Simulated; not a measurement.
## Geometry relaxation, with input and output: Mo₉SiH₉C₃S₁₈Cl (part 1 of 4)

- system: Mo₉SiH₉C₃S₁₈Cl (slab, 41 atoms in the cell)
- method: DFT PBE+D3(BJ), scalar-relativistic, plane waves, PAW, no spin polarisation

The structure derives from an entry of the Crystallography Open Database. The input holds or restrains some coordinates. Forces given for the steps count only the free coordinates. It belongs to a series of runs on one base structure; here: 1 SiMe3Cl a cell, tilted, over a top S site.

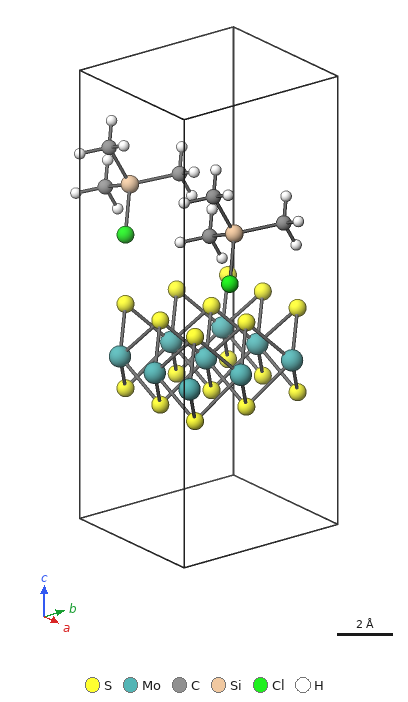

*The starting structure (ball-and-stick view of the cell of the calculation, with the vacuum cut short, seen slightly off an axis). An atom can appear more than once, as a periodic image.*

## The input
```yaml
crystal:
  lattice:
    - [9.458846266, 0.0, 0.0]
    - [-4.729423133, 8.1916011569, 0.0]
    - [0.0, 0.0, 25.0937324097]
  atoms:
    - { symbol: S, position: [0.4444444444, 0.2222222222, 0.3188047067] }
    - { symbol: S, position: [0.4444444444, 0.5555555556, 0.3188047067] }
    - { symbol: S, position: [0.4444444444, 0.8888888889, 0.3188047067] }
    - { symbol: S, position: [0.7777777778, 0.2222222222, 0.3188047067] }
    - { symbol: S, position: [0.7777777778, 0.5555555556, 0.3188047067] }
    - { symbol: S, position: [0.7777777778, 0.8888888889, 0.3188047067] }
    - { symbol: S, position: [0.1111111111, 0.2222222222, 0.3188047067] }
    - { symbol: S, position: [0.1111111111, 0.5555555556, 0.3188047067] }
    - { symbol: S, position: [0.1111111111, 0.8888888889, 0.3188047067] }
    - { symbol: Mo, position: [0.2222222222, 0.1111111111, 0.3812908832] }
    - { symbol: Mo, position: [0.2222222222, 0.4444444444, 0.3812908832] }
    - { symbol: Mo, position: [0.2222222222, 0.7777777778, 0.3812908832] }
    - { symbol: Mo, position: [0.5555555556, 0.1111111111, 0.3812908832] }
    - { symbol: Mo, position: [0.5555555556, 0.4444444444, 0.3812908832] }
    - { symbol: Mo, position: [0.5555555556, 0.7777777778, 0.3812908832] }
    - { symbol: Mo, position: [0.8888888889, 0.1111111111, 0.3812908832] }
    - { symbol: Mo, position: [0.8888888889, 0.4444444444, 0.3812908832] }
    - { symbol: Mo, position: [0.8888888889, 0.7777777778, 0.3812908832] }
    - { symbol: S, position: [0.4444444444, 0.2222222222, 0.4437755029] }
    - { symbol: S, position: [0.4444444444, 0.5555555556, 0.4437755029] }
    - { symbol: S, position: [0.4444444444, 0.8888888889, 0.4437755029] }
    - { symbol: S, position: [0.7777777778, 0.2222222222, 0.4437755029] }
    - { symbol: S, position: [0.7777777778, 0.5555555556, 0.4437755029] }
    - { symbol: S, position: [0.7777777778, 0.8888888889, 0.4437755029] }
    - { symbol: S, position: [0.1111111111, 0.2222222222, 0.4437755029] }
    - { symbol: S, position: [0.1111111111, 0.5555555556, 0.4437755029] }
    - { symbol: S, position: [0.1111111111, 0.8888888889, 0.4437755029] }
    - { symbol: C, position: [0.1796096891, 0.5263837139, 0.6225930629] }
    - { symbol: Si, position: [0.0295178796, 0.3066635281, 0.610004262] }
    - { symbol: C, position: [-0.1729724882, 0.2836970564, 0.5928804642] }
    - { symbol: C, position: [0.0091854042, 0.185169568, 0.6710593484] }
    - { symbol: Cl, position: [0.1111111111, 0.2222222222, 0.5465900208] }
    - { symbol: H, position: [0.1363402671, 0.571093831, 0.656199064] }
    - { symbol: H, position: [0.2999201056, 0.5399610488, 0.6327669181] }
    - { symbol: H, position: [0.1916640976, 0.5985372589, 0.586297147] }
    - { symbol: H, position: [-0.2621209505, 0.1531039444, 0.5854005088] }
    - { symbol: H, position: [-0.2161656882, 0.3284602914, 0.6264904504] }
    - { symbol: H, position: [-0.1608247034, 0.3559139807, 0.5565925185] }
    - { symbol: H, position: [-0.0340555434, 0.2299418589, 0.7046573794] }
    - { symbol: H, position: [0.1295471094, 0.1988452943, 0.6812212484] }
    - { symbol: H, position: [-0.0800223, 0.0546012068, 0.6635594677] }
basis:
  ecutwfc: 420
kpoints:
  mp_grid: { grid: [2, 2, 1] }
hamiltonian:
  xc: pbe
  dispersion: d3bj
scf:
  occupations: { method: gaussian, width: 0.05 }
output:
  forces: true
  eigenvalues: true
  write_density: true
  write_potential: true
  elf: true
  volumetric_format: npy
relax:
  adjacent_minimum: "off"
  f_tol: 0.04
  max_steps: 100
  constraints: [{ sites: [0, 1, 2, 3, 4, 5, 6, 7, 8] }]
efield:
  axis: 3
  dipole_correction: true
  ramp_width: 0.04
```

Machine: 8 threads of AMD EPYC (Zen 3), 32 GiB of memory available, shared host.

Command:
```bash
dft run input.yaml --threads 8 --pin off --max-ram 20480MiB --backend cpu --events-out ev --progress --plain --runs-dir out
```

## Log
```
Engine: dft, x86_64-unknown-linux-gnu
Pseudopotentials: kind: paw
Pseudopotential: S, paw, valence charge 6, recommended cutoff 420 eV (normal), S.paw
Pseudopotential: Mo, paw, valence charge 14, recommended cutoff 420 eV (normal), Mo.paw
Pseudopotential: C, paw, valence charge 4, recommended cutoff 420 eV (normal), C.paw
Pseudopotential: Si, paw, valence charge 4, recommended cutoff 420 eV (normal), Si.paw
Pseudopotential: Cl, paw, valence charge 7, recommended cutoff 420 eV (normal), Cl.paw
Pseudopotential: H, paw, valence charge 1, recommended cutoff 420 eV (normal), H.paw
Functional definition: PBE
  parameter kappa = 0.804
  parameter beta = 0.06672455060314922
  exchange = pbe_x(kappa = kappa, mu = beta*pi^2/3)
  correlation = pbe_c(beta = beta)
Crystal: 41 atoms, lattice volume = 1944.340 Å³
Basis set: ecut = 420 eV, 38063 PW (Γ), exchange–correlation on 128×128×360 points (8 copies of the dense FFT grid, shifted against one another)
Bands: 174, of which v1, the nominal top of the filled ones, is band 133 counted from 1 (132 counted from 0)
Symmetry: 1 space group operations
Space group: P1 (ITA 1), of the structure as read, at distance tolerance 1.2e-4 Å
k-points: 4
Non-local potential: S, projectors of the file, l = 0: 2, l = 1: 2, l = 2: 2
Non-local potential: Mo, projectors of the file, l = 0: 3, l = 1: 2, l = 2: 2, l = 3: 1
Non-local potential: C, projectors of the file, l = 0: 2, l = 1: 2, l = 2: 1
Non-local potential: Si, projectors of the file, l = 0: 2, l = 1: 2, l = 2: 2
Non-local potential: Cl, projectors of the file, l = 0: 2, l = 1: 2, l = 2: 2
Non-local potential: H, projectors of the file, l = 0: 2, l = 1: 1
PAW form: soft (Blöchl's): semilocal exchange-correlation on the pseudo side does not see the compensation charge
PAW one-centre angular grid: S, 110 points (default); XC on 64 Gauss nodes
PAW one-centre angular grid: Mo, 590 points (default); XC on 64 Gauss nodes
PAW one-centre angular grid: C, 110 points (default); XC on 64 Gauss nodes
PAW one-centre angular grid: Si, 110 points (default); XC on 64 Gauss nodes
PAW one-centre angular grid: Cl, 110 points (default); XC on 64 Gauss nodes
PAW one-centre angular grid: H, 110 points (default); XC on 64 Gauss nodes
Initial density: superposition of atomic densities (neutral atoms: chi_scale 0, normalization atom), corrected by the library's trained network
Initial wavefunctions: pseudopotential atomic-orbital guess
Functional: x = pbe(κ = 0.804, μ = 0.2195149727645171), c = pbe(β = 0.06672455060314922)
SCF iter   1: F=—  HF=-63489.547039 eV  |F-HF|=—  |Δ(HF+E_count)|=         —  Δρ=3.06e-3  dr2=1.29e-1  ethr=1.77e-3  p=0.291 e·Å  D=2.71e-2 V/Å  ΔV_dip=-0.68 eV  dr2_dipole=9.65e-4  V_vac-E_F(+/−)=4.53/5.21 eV  ⟨swp⟩=7.8  Hψ=3295  notcnv=0  defer=4
efield: sawtooth ramp at fractional position 0.9917 (placed from the atoms, in the widest stretch of the axis that holds none; the zero of the levels goes with the place), width 0.0400; the density the first Hamiltonian is built on has a dipole p = 0.291 e·Å; the dipole correction subtracts the counter field D = 2.71e-2 V/Å, which shifts the + side's vacuum level by -0.68 eV against the − side's; the planar-averaged density in the ramp window peaks in size at 4.8e-5 e/Å³
preconditioner: auto → Resta (q_TF=auto, 1.958 Å⁻¹)  ε∞=2.9  [insulator: Δε(μ)=1.774 eV  Ē_g=8.560 eV  σ=0.050 eV  W_gap=1.00  n_scr=224 (ndim 8)  ℏωp=11.7 eV  f_vac=0.654  D(μ)=0.00/eV (n_scr^D=0)  ε∞_Penn≈2.9  vacuum switching on, ρ_ref=5.3e-3 e/Å³]
SCF iter   2: F=—  HF=-63489.594244 eV  |F-HF|=—  |Δ(HF+E_count)|=   4.72e-2  Δρ=1.77e-3  dr2=6.41e-2  ethr=4.86e-5  p=0.336 e·Å  D=3.13e-2 V/Å  ΔV_dip=-0.78 eV  dr2_dipole=1.04e-3  V_vac-E_F(+/−)=4.33/5.11 eV  ⟨swp⟩=2.0  Hψ=1216  notcnv=0  defer=94
SCF iter   3: F=—  HF=-63489.621235 eV  |F-HF|=—  |Δ(HF+E_count)|=   2.70e-2  Δρ=1.35e-3  dr2=8.47e-2  ethr=2.41e-5  p=0.317 e·Å  D=2.95e-2 V/Å  ΔV_dip=-0.74 eV  dr2_dipole=2.21e-3  V_vac-E_F(+/−)=4.36/5.10 eV  ⟨swp⟩=2.2  Hψ=896  notcnv=0  defer=94
SCF iter   4: F=—  HF=-63489.622239 eV  |F-HF|=—  |Δ(HF+E_count)|=   1.00e-3  Δρ=4.90e-4  dr2=1.20e-2  ethr=2.41e-5  p=0.343 e·Å  D=3.19e-2 V/Å  ΔV_dip=-0.80 eV  dr2_dipole=4.31e-5  V_vac-E_F(+/−)=4.26/5.06 eV  ⟨swp⟩=2.0  Hψ=892  notcnv=0  defer=94
SCF iter   5: F=—  HF=-63489.622485 eV  |F-HF|=—  |Δ(HF+E_count)|=   2.46e-4  Δρ=1.86e-4  dr2=1.21e-3  ethr=4.49e-6  p=0.344 e·Å  D=3.20e-2 V/Å  ΔV_dip=-0.80 eV  dr2_dipole=1.16e-5  V_vac-E_F(+/−)=4.24/5.04 eV  ⟨swp⟩=2.0  Hψ=731  notcnv=0  defer=125
SCF iter   6: F=—  HF=-63489.622385 eV  |F-HF|=—  |Δ(HF+E_count)|=   1.00e-4  Δρ=7.55e-5  dr2=1.89e-4  ethr=4.55e-7  p=0.341 e·Å  D=3.18e-2 V/Å  ΔV_dip=-0.80 eV  dr2_dipole=1.11e-5  V_vac-E_F(+/−)=4.24/5.03 eV  ⟨swp⟩=2.0  Hψ=932  notcnv=0  defer=125
SCF iter   7: F=—  HF=-63489.622417 eV  |F-HF|=—  |Δ(HF+E_count)|=   3.19e-5  Δρ=4.92e-5  dr2=1.51e-4  ethr=7.12e-8  p=0.344 e·Å  D=3.20e-2 V/Å  ΔV_dip=-0.80 eV  dr2_dipole=1.96e-5  V_vac-E_F(+/−)=4.23/5.03 eV  ⟨swp⟩=2.0  Hψ=914  notcnv=0  defer=125
SCF iter   8: F=-63489.622434 eV  HF=-63489.622431 eV  |F-HF|=3.35e-6  |Δ(HF+E_count)|=   1.41e-5  Δρ=1.75e-5  dr2=5.34e-6  ethr=1.50e-8  p=0.343 e·Å  D=3.19e-2 V/Å  ΔV_dip=-0.80 eV  dr2_dipole=7.17e-8  V_vac-E_F(+/−)=4.23/5.03 eV  ⟨swp⟩=26.2  Hψ=7663  notcnv=0
SCF 1 converged in 8 iterations: F = -63489.622434 eV  dr2 = 5.34e-6
  greatest PAW one-centre occupation: 0.998 electrons in one spin orbital (limit 2), on the Mo atom at site 9 (counted from 0), in its partial waves of l = 0
relax step   1: F+E_penalty+E_count = -63489.62243392 eV  Δ(F+E_penalty+E_count) = +0.000e0 eV  max|allowed force component| = 1.918e0 eV/Å  Δτ_max = 0.0000 Å  (8 SCF iters, dr2 threshold 4.00e-5 eV, accepted)
Initial density: handed on by an earlier stage of this run
Initial wavefunctions: those handed on with the density
iter 1 solved again at ethr=7.16e-5 eV; its pass at ethr=3.10e-3 eV (dr2=1.91e-1 eV) is discarded
SCF iter   1: F=—  HF=-63490.005446 eV  |F-HF|=—  |Δ(HF+E_count)|=         —  Δρ=3.80e-3  dr2=1.90e-1  ethr=7.16e-5  p=0.343 e·Å  D=3.19e-2 V/Å  ΔV_dip=-0.80 eV  dr2_dipole=5.68e-4  V_vac-E_F(+/−)=4.25/5.05 eV  ⟨swp⟩=2.0  Hψ=2476  notcnv=0  defer=129
efield: sawtooth ramp at fractional position 0.9917 (handed on by an earlier solve), width 0.0400; the density the first Hamiltonian is built on has a dipole p = 0.343 e·Å; the dipole correction subtracts the counter field D = 3.19e-2 V/Å, which shifts the + side's vacuum level by -0.80 eV against the − side's; the planar-averaged density in the ramp window peaks in size at 1.7e-6 e/Å³
preconditioner: auto → Resta (q_TF=auto, 1.958 Å⁻¹)  ε∞=2.9  [insulator: Δε(μ)=1.767 eV  Ē_g=8.585 eV  σ=0.050 eV  W_gap=1.00  n_scr=224 (ndim 8)  ℏωp=11.7 eV  f_vac=0.652  D(μ)=0.00/eV (n_scr^D=0)  ε∞_Penn≈2.9  vacuum switching on, ρ_ref=5.3e-3 e/Å³]
SCF iter   2: F=—  HF=-63489.968360 eV  |F-HF|=—  |Δ(HF+E_count)|=   3.71e-2  Δρ=1.92e-3  dr2=4.99e-2  ethr=7.16e-5  p=0.316 e·Å  D=2.94e-2 V/Å  ΔV_dip=-0.74 eV  dr2_dipole=8.66e-5  V_vac-E_F(+/−)=4.30/5.04 eV  ⟨swp⟩=2.0  Hψ=953  notcnv=0  defer=129
SCF iter   3: F=—  HF=-63489.987004 eV  |F-HF|=—  |Δ(HF+E_count)|=   1.86e-2  Δρ=1.93e-3  dr2=2.46e-1  ethr=1.87e-5  p=0.343 e·Å  D=3.19e-2 V/Å  ΔV_dip=-0.80 eV  dr2_dipole=1.38e-3  V_vac-E_F(+/−)=4.26/5.06 eV  ⟨swp⟩=2.0  Hψ=1119  notcnv=0  defer=129
SCF iter   4: F=—  HF=-63489.963526 eV  |F-HF|=—  |Δ(HF+E_count)|=   2.35e-2  Δρ=3.10e-4  dr2=4.11e-3  ethr=1.87e-5  p=0.335 e·Å  D=3.11e-2 V/Å  ΔV_dip=-0.78 eV  dr2_dipole=1.82e-5  V_vac-E_F(+/−)=4.26/5.05 eV  ⟨swp⟩=3.5  Hψ=916  notcnv=0  defer=129
SCF iter   5: F=—  HF=-63489.963503 eV  |F-HF|=—  |Δ(HF+E_count)|=   2.26e-5  Δρ=1.46e-4  dr2=2.62e-3  ethr=1.54e-6  p=0.330 e·Å  D=3.07e-2 V/Å  ΔV_dip=-0.77 eV  dr2_dipole=4.38e-4  V_vac-E_F(+/−)=4.26/5.03 eV  ⟨swp⟩=2.0  Hψ=824  notcnv=0  defer=129
SCF iter   6: F=—  HF=-63489.963242 eV  |F-HF|=—  |Δ(HF+E_count)|=   2.61e-4  Δρ=4.38e-5  dr2=7.53e-5  ethr=9.84e-7  p=0.339 e·Å  D=3.16e-2 V/Å  ΔV_dip=-0.79 eV  dr2_dipole=8.30e-6  V_vac-E_F(+/−)=4.25/5.04 eV  ⟨swp⟩=2.0  Hψ=826  notcnv=0  defer=129
SCF iter   7: F=-63489.963241 eV  HF=-63489.963248 eV  |F-HF|=6.88e-6  |Δ(HF+E_count)|=   6.10e-6  Δρ=2.27e-5  dr2=1.62e-5  ethr=2.83e-8  p=0.339 e·Å  D=3.15e-2 V/Å  ΔV_dip=-0.79 eV  dr2_dipole=8.99e-9  V_vac-E_F(+/−)=4.25/5.04 eV  ⟨swp⟩=24.2  Hψ=8050  notcnv=0
SCF 2 converged in 7 iterations: F = -63489.963241 eV  dr2 = 1.62e-5
[... from here on the iterations of each SCF are left out, up to the last one ...]
relax step   2: F+E_penalty+E_count = -63489.96324107 eV  Δ(F+E_penalty+E_count) = -3.408e-1 eV  max|allowed force component| = 3.478e-1 eV/Å  Δτ_max = 0.1904 Å  (7 SCF iters, dr2 threshold 1.00e-4 eV, accepted)
[... from here on the SCF iterations and repeated set-up lines of each step are left out, up to the last step ...]
SCF 3 converged in 8 iterations: F = -63490.065286 eV  dr2 = 2.08e-6
relax step   3: F+E_penalty+E_count = -63490.06528598 eV  Δ(F+E_penalty+E_count) = -1.020e-1 eV  max|allowed force component| = 2.567e-1 eV/Å  Δτ_max = 0.1938 Å  (8 SCF iters, dr2 threshold 7.56e-6 eV, accepted)
SCF 4 converged in 10 iterations: F = -63490.134823 eV  dr2 = 2.16e-7
relax step   4: F+E_penalty+E_count = -63490.13482328 eV  Δ(F+E_penalty+E_count) = -6.954e-2 eV  max|allowed force component| = 1.312e-1 eV/Å  Δτ_max = 0.1978 Å  (10 SCF iters, dr2 threshold 4.12e-6 eV, accepted)
SCF 5 converged in 8 iterations: F = -63490.169944 eV  dr2 = 4.22e-6
relax step   5: F+E_penalty+E_count = -63490.16994383 eV  Δ(F+E_penalty+E_count) = -3.512e-2 eV  max|allowed force component| = 1.437e-1 eV/Å  Δτ_max = 0.2000 Å  (8 SCF iters, dr2 threshold 4.50e-6 eV, accepted)
SCF 6 converged in 8 iterations: F = -63490.192382 eV  dr2 = 4.72e-6
relax step   6: F+E_penalty+E_count = -63490.19238191 eV  Δ(F+E_penalty+E_count) = -2.244e-2 eV  max|allowed force component| = 1.885e-1 eV/Å  Δτ_max = 0.2000 Å  (8 SCF iters, dr2 threshold 5.40e-6 eV, accepted)
SCF 7 converged in 7 iterations: F = -63490.206217 eV  dr2 = 1.33e-5
relax step   7: F+E_penalty+E_count = -63490.20621712 eV  Δ(F+E_penalty+E_count) = -1.384e-2 eV  max|allowed force component| = 1.737e-1 eV/Å  Δτ_max = 0.1951 Å  (7 SCF iters, dr2 threshold 3.55e-5 eV, accepted)
SCF 8 converged in 7 iterations: F = -63490.211953 eV  dr2 = 1.64e-6
relax step   8: F+E_penalty+E_count = -63490.21195258 eV  Δ(F+E_penalty+E_count) = -5.735e-3 eV  max|allowed force component| = 1.099e-1 eV/Å  Δτ_max = 0.0828 Å  (7 SCF iters, dr2 threshold 2.56e-5 eV, accepted)
SCF 9 converged in 8 iterations: F = -63490.220383 eV  dr2 = 1.58e-6
relax step   9: F+E_penalty+E_count = -63490.22038289 eV  Δ(F+E_penalty+E_count) = -8.430e-3 eV  max|allowed force component| = 1.440e-1 eV/Å  Δτ_max = 0.1952 Å  (8 SCF iters, dr2 threshold 4.84e-6 eV, accepted)
SCF 10 converged in 8 iterations: F = -63490.226249 eV  dr2 = 2.17e-6
relax step  10: F+E_penalty+E_count = -63490.22624934 eV  Δ(F+E_penalty+E_count) = -5.866e-3 eV  max|allowed force component| = 2.060e-1 eV/Å  Δτ_max = 0.1948 Å  (8 SCF iters, dr2 threshold 8.31e-6 eV, accepted)
SCF 11 converged in 7 iterations: F = -63490.234295 eV  dr2 = 7.88e-6
relax step  11: F+E_penalty+E_count = -63490.23429540 eV  Δ(F+E_penalty+E_count) = -8.046e-3 eV  max|allowed force component| = 2.283e-1 eV/Å  Δτ_max = 0.1953 Å  (7 SCF iters, dr2 threshold 4.25e-5 eV, accepted)
SCF 12 converged in 7 iterations: F = -63490.244787 eV  dr2 = 1.04e-5
relax step  12: F+E_penalty+E_count = -63490.24478699 eV  Δ(F+E_penalty+E_count) = -1.049e-2 eV  max|allowed force component| = 1.954e-1 eV/Å  Δτ_max = 0.1953 Å  (7 SCF iters, dr2 threshold 5.21e-5 eV, accepted)
SCF 13 converged in 8 iterations: F = -63490.257309 eV  dr2 = 5.29e-6
relax step  13: F+E_penalty+E_count = -63490.25730875 eV  Δ(F+E_penalty+E_count) = -1.252e-2 eV  max|allowed force component| = 1.648e-1 eV/Å  Δτ_max = 0.1962 Å  (8 SCF iters, dr2 threshold 2.79e-5 eV, accepted)
SCF 14 converged in 8 iterations: F = -63490.270218 eV  dr2 = 4.48e-6
relax step  14: F+E_penalty+E_count = -63490.27021799 eV  Δ(F+E_penalty+E_count) = -1.291e-2 eV  max|allowed force component| = 1.510e-1 eV/Å  Δτ_max = 0.1945 Å  (8 SCF iters, dr2 threshold 1.93e-5 eV, accepted)
SCF 15 converged in 7 iterations: F = -63490.283022 eV  dr2 = 1.44e-5
relax step  15: F+E_penalty+E_count = -63490.28302200 eV  Δ(F+E_penalty+E_count) = -1.280e-2 eV  max|allowed force component| = 1.216e-1 eV/Å  Δτ_max = 0.1952 Å  (7 SCF iters, dr2 threshold 1.62e-5 eV, accepted)
SCF 16 converged in 8 iterations: F = -63490.293478 eV  dr2 = 4.23e-6
relax step  16: F+E_penalty+E_count = -63490.29347781 eV  Δ(F+E_penalty+E_count) = -1.046e-2 eV  max|allowed force component| = 1.116e-1 eV/Å  Δτ_max = 0.1951 Å  (8 SCF iters, dr2 threshold 9.60e-6 eV, accepted)
SCF 17 converged in 8 iterations: F = -63490.301846 eV  dr2 = 1.50e-6
relax step  17: F+E_penalty+E_count = -63490.30184623 eV  Δ(F+E_penalty+E_count) = -8.368e-3 eV  max|allowed force component| = 1.014e-1 eV/Å  Δτ_max = 0.1950 Å  (8 SCF iters, dr2 threshold 8.09e-6 eV, accepted)
SCF 18 converged in 8 iterations: F = -63490.307391 eV  dr2 = 5.80e-6
relax step  18: F+E_penalty+E_count = -63490.30739056 eV  Δ(F+E_penalty+E_count) = -5.544e-3 eV  max|allowed force component| = 1.282e-1 eV/Å  Δτ_max = 0.1942 Å  (8 SCF iters, dr2 threshold 8.48e-6 eV, accepted)
SCF 19 converged in 8 iterations: F = -63490.311376 eV  dr2 = 2.23e-6
relax step  19: F+E_penalty+E_count = -63490.31137624 eV  Δ(F+E_penalty+E_count) = -3.986e-3 eV  max|allowed force component| = 1.272e-1 eV/Å  Δτ_max = 0.1233 Å  (8 SCF iters, dr2 threshold 1.36e-5 eV, accepted)
SCF 20 converged in 8 iterations: F = -63490.316190 eV  dr2 = 2.81e-6
relax step  20: F+E_penalty+E_count = -63490.31619022 eV  Δ(F+E_penalty+E_count) = -4.814e-3 eV  max|allowed force component| = 1.470e-1 eV/Å  Δτ_max = 0.1928 Å  (8 SCF iters, dr2 threshold 1.59e-5 eV, accepted)
SCF 21 converged in 7 iterations: F = -63490.319494 eV  dr2 = 9.30e-6
relax step  21: F+E_penalty+E_count = -63490.31949408 eV  Δ(F+E_penalty+E_count) = -3.304e-3 eV  max|allowed force component| = 2.147e-1 eV/Å  Δτ_max = 0.1691 Å  (7 SCF iters, dr2 threshold 2.13e-5 eV, accepted)
SCF 22 converged in 6 iterations: F = -63490.322634 eV  dr2 = 2.22e-5
relax step  22: F+E_penalty+E_count = -63490.32263415 eV  Δ(F+E_penalty+E_count) = -3.140e-3 eV  max|allowed force component| = 2.424e-1 eV/Å  Δτ_max = 0.1565 Å  (6 SCF iters, dr2 threshold 4.61e-5 eV, accepted)
SCF 23 converged in 7 iterations: F = -63490.326021 eV  dr2 = 4.49e-6
relax step  23: F+E_penalty+E_count = -63490.32602096 eV  Δ(F+E_penalty+E_count) = -3.387e-3 eV  max|allowed force component| = 2.079e-1 eV/Å  Δτ_max = 0.1299 Å  (7 SCF iters, dr2 threshold 5.87e-5 eV, accepted)
SCF 24 converged in 7 iterations: F = -63490.330161 eV  dr2 = 1.79e-5
relax step  24: F+E_penalty+E_count = -63490.33016093 eV  Δ(F+E_penalty+E_count) = -4.140e-3 eV  max|allowed force component| = 2.263e-1 eV/Å  Δτ_max = 0.1948 Å  (7 SCF iters, dr2 threshold 3.18e-5 eV, accepted)
SCF 25 converged in 7 iterations: F = -63490.333846 eV  dr2 = 3.49e-6
```

The PBE+D3(BJ) relaxation behind this (41 atoms in its input) took 7.4 min of wall time on 8 threads of AMD EPYC 7R43 (Zen 3). The machine was shared, and the program was a development build.
